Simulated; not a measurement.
**Single-point calculation of C**

- system: C (4 atoms in the cell)
- method: DFT PBEsol+D3(BJ), scalar-relativistic, plane waves, PAW, PAW set soft_1, no spin polarisation

The structure derives from an entry of the Crystallography Open Database.

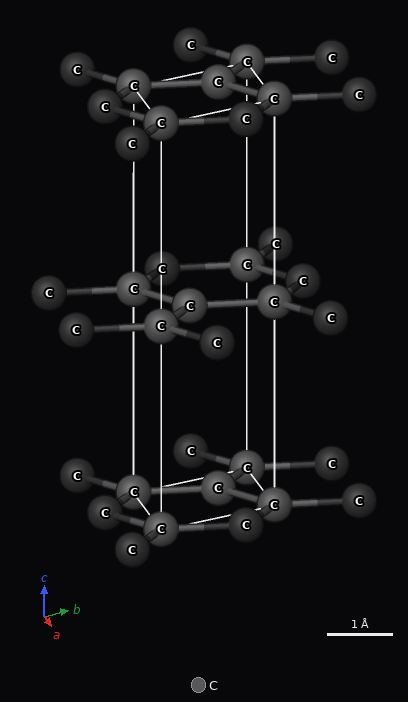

Fig. 1: The structure (ball-and-stick view of the cell of the calculation, seen slightly off an axis; neighbours outside the cell are drawn fainter). An atom can appear more than once, as a periodic image. Near neighbours in the periodic cell (some may lie outside the picture): C has 3 C at 1.34 Å.

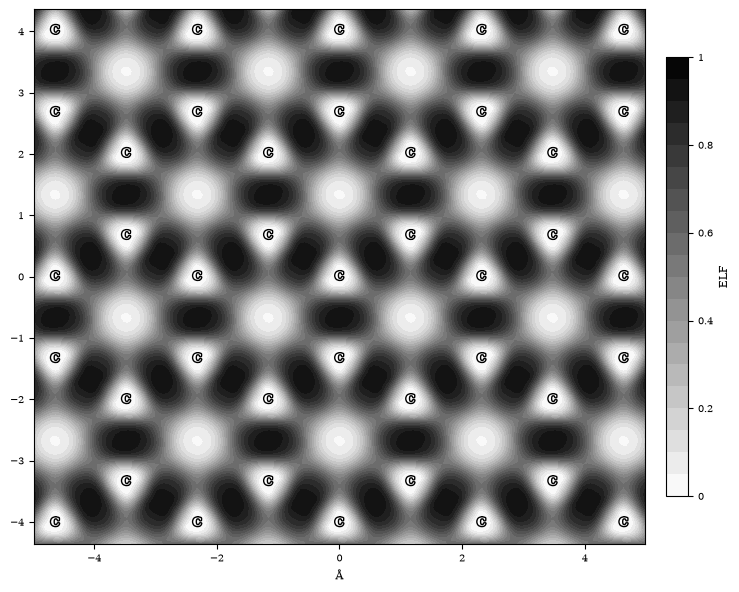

Fig. 2: ELF on the (001) plane of the conventional cell. Atoms in the plane: C. C–C (1.34 Å): the ELF peaks at about 0.95 between the atoms (inside overlapping PAW spheres, so only a guide) (a double or triple bond). The fields are those of the smooth PAW valence density.

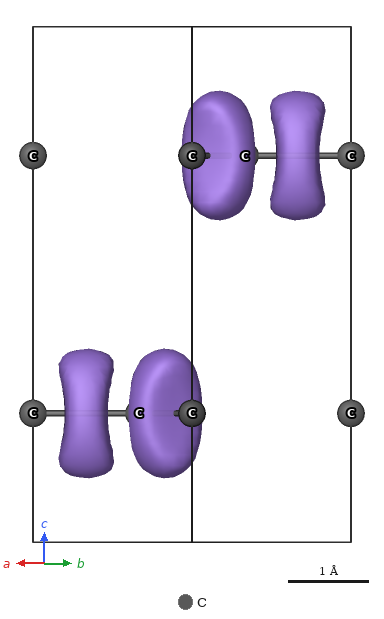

Fig. 3: Isosurface of the electron localisation function at 0.7 (purple), seen along [110]. Core shells and regions of very low density are left out. Sticks mark near contacts. The outline is the cell set on symmetry axes. The ELF exceeds this value in six regions between bonded C–C atoms (shared pairs), counted in one cell of 4 atoms. Profiles from the grid: C–C (1.34 Å): the ELF peaks at about 0.95 between the atoms (inside overlapping PAW spheres, so only a guide) (a double or triple bond).

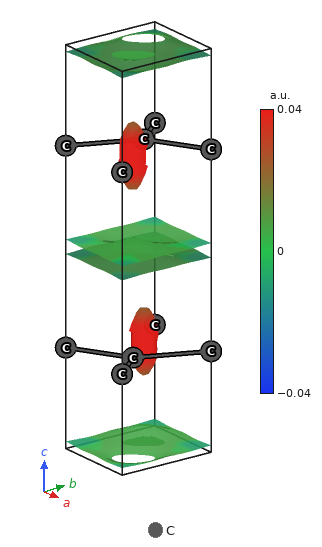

Fig. 4: Non-covalent interaction (NCI) plot: the surface where the reduced density gradient is 0.5, for densities under 0.05 a.u., coloured by sign(λ₂)ρ; seen slightly off an axis. The outline is the cell set on symmetry axes. Sheets between layers or molecules: weak, van der Waals-like contact (green) (×2)

These pictures come from the run below.

### Input file
```yaml
crystal:
  lattice:
    - [2.3178509961, 0.0, 0.0]
    - [-1.1589254981, 2.0073178448, 0.0]
    - [0.0, 0.0, 6.5115388033]
  atoms:
    - { symbol: C, position: [0.0, 0.0, 0.0025] }
    - { symbol: C, position: [0.0, 0.0, 0.5025] }
    - { symbol: C, position: [0.3333333333, 0.6666666667, 0.0025] }
    - { symbol: C, position: [0.6666666667, 0.3333333333, 0.5025] }
basis:
  ecutwfc: 520.0
kpoints:
  mp_grid: { grid: [21, 21, 8] }
hamiltonian:
  xc: pbesol
  pseudopotentials: { kind: paw, paw: { folder: soft_1 } }
  dispersion: d3bj
scf:
  occupations: { method: gaussian, width: 0.15 }
output:
  forces: true
  stress: true
  eigenvalues: true
  write_density: true
  write_potential: true
  elf: true
  volumetric_format: npy
```

Launched with:
```bash
dft run input.yaml --threads 2 --pin off --max-ram 4096MiB --backend cpu --events-out ev --progress --plain --runs-dir out
```

### Log
```
Warning: [file] the record states the generating functional pbe (its physics header spells it `PBE`), which answers neither for hamiltonian.xc's functional nor for the pbesol family's — results may be inconsistent (PPs are generated against a specific XC)
Engine: dft, x86_64-unknown-linux-gnu
Pseudopotentials: kind: paw
Pseudopotential: C, paw, valence charge 4, recommended cutoff 420 eV (normal), [file]
Functional definition: PBEsol
  exchange = pbesol_x
  correlation = pbesol_c
Crystal: 4 atoms, lattice volume = 30.296 Å³
Basis set: ecut = 520 eV, 847 PW (Γ), exchange–correlation on 36×36×100 points (8 copies of the dense FFT grid, shifted against one another)
Bands: 12, of which v1, the nominal top of the filled ones, is band 8 counted from 1 (7 counted from 0)
Symmetry: 24 space group operations
Space group: P63/mmc (ITA 194), of the structure as read, at distance tolerance 3.1e-5 Å
k-points: 240 of 3528
Non-local potential: C, projectors of the file, l = 0: 2, l = 1: 2, l = 2: 1
PAW form: soft (Blöchl's): semilocal exchange-correlation on the pseudo side does not see the compensation charge
PAW frozen core: C, regenerated for the run's functional, and the local potential with it (the file was generated under x = pbe(κ = 0.804, μ = 0.2195149727645171), c = pbe(β = 0.06672455060314922))
PAW one-centre angular grid: C, 110 points (default); XC on 64 Gauss nodes
Initial density: superposition of atomic densities (chi_scale 0.1, normalization cell)
Initial wavefunctions: pseudopotential atomic-orbital guess
Functional: x = pbesol(κ = 0.804, μ = 0.12345679012345678), c = pbesol(β = 0.046)
SCF iter   1: F=—  HF=-989.657039 eV  |F-HF|=—  |Δ(HF+E_count)|=         —  Δρ=1.72e-1  dr2=7.80e0  ethr=3.10e-3  ⟨swp⟩=5.3  Hψ=16340  notcnv=0
preconditioner: auto → none  [metal: Δε(μ)=0.003 eV  Ē_g=18.338 eV  σ=0.150 eV  W_gap=0.01  n_scr=4 (ndim 8)  ℏωp=27.0 eV  f_vac=0.000  D(μ)=0.08/eV (n_scr^D=0)  sad-step TF]
SCF iter   2: F=—  HF=-987.647013 eV  |F-HF|=—  |Δ(HF+E_count)|=    2.01e0  Δρ=1.00e-1  dr2=3.24e0  ethr=3.10e-3  ⟨swp⟩=2.3  Hψ=7511  notcnv=0
SCF iter   3: F=—  HF=-986.115234 eV  |F-HF|=—  |Δ(HF+E_count)|=    1.53e0  Δρ=1.05e-2  dr2=1.44e-2  ethr=3.10e-3  ⟨swp⟩=3.5  Hψ=8767  notcnv=0
SCF iter   4: F=—  HF=-986.123716 eV  |F-HF|=—  |Δ(HF+E_count)|=   8.48e-3  Δρ=1.16e-3  dr2=2.97e-4  ethr=8.99e-5  ⟨swp⟩=2.4  Hψ=5827  notcnv=0
SCF iter   5: F=—  HF=-986.123970 eV  |F-HF|=—  |Δ(HF+E_count)|=   2.55e-4  Δρ=1.66e-4  dr2=6.49e-6  ethr=1.86e-6  ⟨swp⟩=2.6  Hψ=4853  notcnv=0
SCF iter   6: F=—  HF=-986.123977 eV  |F-HF|=—  |Δ(HF+E_count)|=   6.04e-6  Δρ=2.73e-5  dr2=1.18e-7  ethr=4.06e-8  ⟨swp⟩=2.1  Hψ=4628  notcnv=0
SCF iter   7: F=-986.123977 eV  HF=-986.123977 eV  |F-HF|=3.78e-9  |Δ(HF+E_count)|=   6.52e-8  Δρ=6.67e-6  dr2=8.29e-9  ethr=6.25e-10  ⟨swp⟩=10.9  Hψ=24018  notcnv=0
SCF 1 converged in 7 iterations: F = -986.123977 eV  dr2 = 8.29e-9
  greatest PAW one-centre occupation: 0.714 electrons in one spin orbital (limit 2), on the C atom at site 1 (counted from 0), in its partial waves of l = 0
SCF converged after 7 iterations
Free energy (F): -986.123977 eV
Harris-Foulkes:  -986.123977 eV  (|F-HF|=3.78e-9)
Internal energy: -986.123115 eV  (E = F + TS)
E sigma→0 (E₀):  -986.123546 eV
Entropy (-TS):   -0.000861 eV (-0.215 meV/atom)
Fermi energy:    8.722009 eV
--- Per-component energies (eV) ---
  E_band       = -17.276017
  E_kinetic    = 376.228966
  E_local      = -605.465065  (includes V_loc(G=0)·N_el)
  E_nonlocal   = 99.018908
  E_hartree    = 192.654812
  E_xc         = -191.905995
  E_vxc        = -237.552465  (∫ρ·V_xc dr)
  E_paw        = -387.403267  (= ΣΔE_a)
  E_vpaw       = -34.817727  (= ΣTr[D̂ρ^β])
  E_aug_tail   = 0.000001  (compensation charges beyond the density's cutoff)
  E_ewald      = -468.919415
  E_disp       = -0.416463  (pairwise vdW)
  E_core_change = 0.084402  (= ΣΔE_core)
  E_smearing   = -0.000861  (= −TS)
  E_closure    = 0.000000  (closes the sum)
  Σ components = -986.123977   (vs F -986.123977, Δ=0.00e0)
--- Forces (eV/Å), atoms counted from 1 ---
  atom   1  C      0.00000000    -0.00000000     0.00000000
  atom   2  C      0.00000000     0.00000000     0.00000000
  atom   3  C     -0.00000000     0.00000000     0.00000000
  atom   4  C      0.00000000    -0.00000000     0.00000000
  max |Σ_I F_I| component: 1.48e-16 eV/Å
--- Stress (GPa, compression-positive) ---
       99.878137      -0.000000       0.000000
       -0.000000      99.878137       0.000000
        0.000000       0.000000       0.132569
  P = ⅓ Tr σ = 66.6296 GPa (666.296 kbar)
--- Band table (eV; the first three rows and the last of 240) ---
  k-point 0: bands = ["-12.4241", "-12.0654", "-1.2545", "0.9377", "5.8936", "5.8936", "5.9117", "5.9117", "12.2761", "18.3536", "18.3536", "18.4087"]
  k-point 1: bands = ["-12.4114", "-12.0801", "-1.1843", "0.8341", "5.8943", "5.8943", "5.9110", "5.9110", "12.4869", "18.3556", "18.3556", "18.4065"]
  k-point 2: bands = ["-12.3749", "-12.1216", "-0.9806", "0.5518", "5.8963", "5.8963", "5.9090", "5.9090", "13.0890", "17.6868", "18.3614", "18.3614"]
  k-point 239: bands = ["-4.2955", "-4.2955", "-4.2887", "-4.2887", "-3.2700", "-3.2700", "8.7230", "8.7230", "8.7428", "8.7428", "18.9765", "18.9765"]
```

### Results in brief

| quantity | value |
| --- | --- |
| outcome | converged |
| space group (tolerance 0.01 Å) | P6₃/mmc (194) |
| electrons treated | 16 |
| free energy | −986.1240 eV |
| Fermi energy | 8.722 eV |
| gap on the k-point mesh | none (metallic) |
| pressure | 66.63 GPa |
| largest force (length of the vector) | under 0.001 eV/Å |
| hardware | 2 threads of Intel Xeon (Granite Rapids), 32 GiB of memory available, shared host |
| wall time | 2.4 s (CPU time 4.7 s) |
| peak memory | 0.43 GiB |

### Remarks

Warnings of the run: the PAW datasets were made with another functional.
